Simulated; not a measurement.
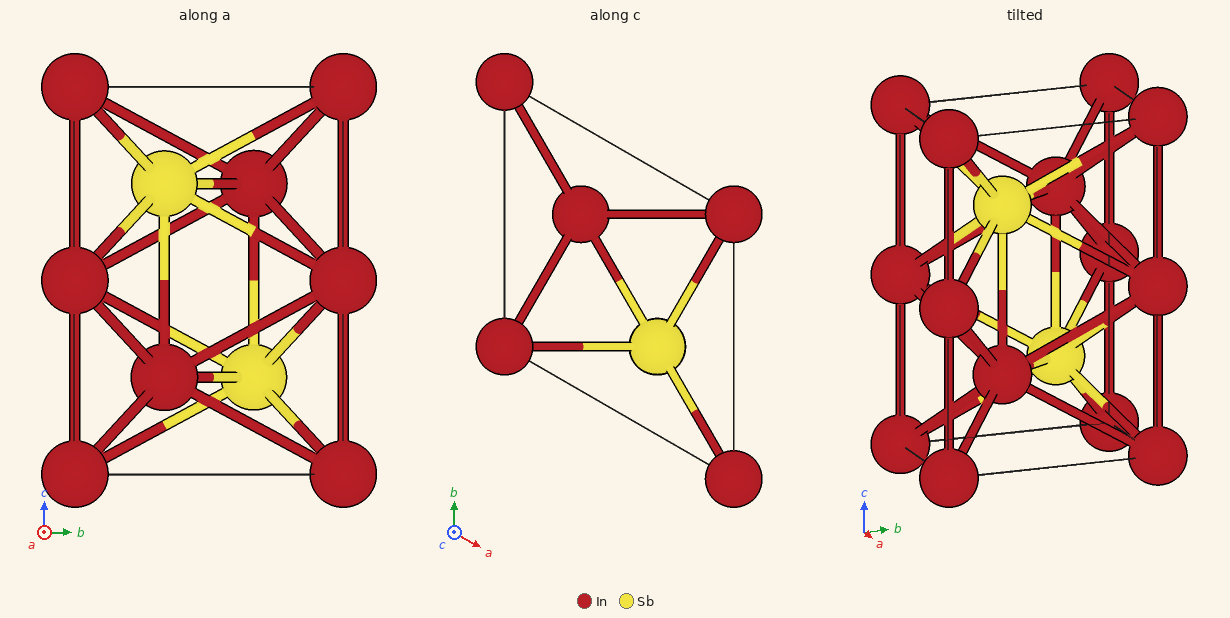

View along the a axis, along the c axis and slightly off an axis, drawn as a ball-and-stick model. The conventional unit cell is outlined; an atom on or near a face, edge or corner is repeated at each equivalent position.

Describe the crystal.

The stoichiometry is In₂Sb. Space group P6_3/mmc (No. 194), lattice primitive hexagonal. The prototype is Ni₂In type. With Z = 2, the cell contains 4 In, 2 Sb. Sb is coordinated by eleven In. In takes two kinds of site: 2d with six In and five Sb; 2a with eight In and six Sb. The bonds build a three-dimensional framework.

The initial geometry was a structure listed in the Materials Project. Earlier steps of the study may have refined or changed the cell and positions. The program was used for an electronic-structure calculation on it.

The r2SCAN single point behind this (6 atoms in its input) took 16 s (wall time) on one thread of Intel Xeon Platinum 8259CL (Skylake/Cascade Lake), with a peak memory of 0.85 GiB. The host was shared with other jobs. The program was a development build.
